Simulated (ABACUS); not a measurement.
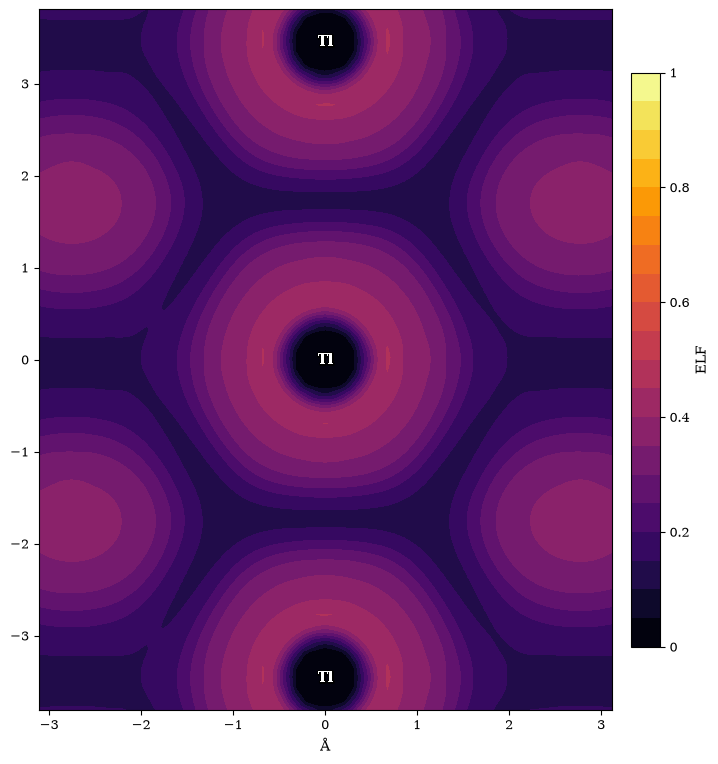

Figure 1: Tl. ELF on the (11̄0) plane of the standardised cell.

Space group P-1; changed on purpose from its base cell (atoms moved at random by about 0.05 A); computed pressure about 4 GPa in this cell.

All numbers below come from Kohn-Sham DFT of a periodic cell, PBE, PseudoDojo NC SR 0.4.1 PBE standard (ABACUS).

In a pseudopotential calculation such maps are meaningful between the atoms, not at the nuclei.

Input file:

```
INPUT_PARAMETERS
suffix              Tl
calculation         scf
basis_type          lcao
pseudo_dir          ./
orbital_dir         ./
symmetry            1
dft_functional      pbe
ecutwfc             100
pseudo_rcut         10
nspin               1
nbands              17
ks_solver           genelpa
smearing_method     fd
smearing_sigma      0.00367493
scf_thr             1e-07
scf_nmax            100
mixing_type         broyden
mixing_beta         0.7
cal_force           1
cal_stress          1
out_mul             1
out_chg             1
out_pot             2
out_elf             1
```

Launched as:

```sh
OMP_NUM_THREADS=1 mpirun -np 4 abacus > log
```

Below, planes, directions and counts refer to the standardised cell (a = 5.99 Å, b = 3.46 Å, c = 5.53 Å, α = 90.00°, β = 90.00°, γ = 90.00°).

Q: Interpret the plot.

A: Atoms in the plane: Tl.
Tl–Tl (3.46 Å): the ELF is about 0.15 at the midpoint; no localised pair shows between them.

Run time: the PBE single point behind this (2 atoms in its input) took 7.2 s of wall time on 4 MPI ranks of AMD EPYC 7B13 (Zen 3). The host was shared, so the time is rough.
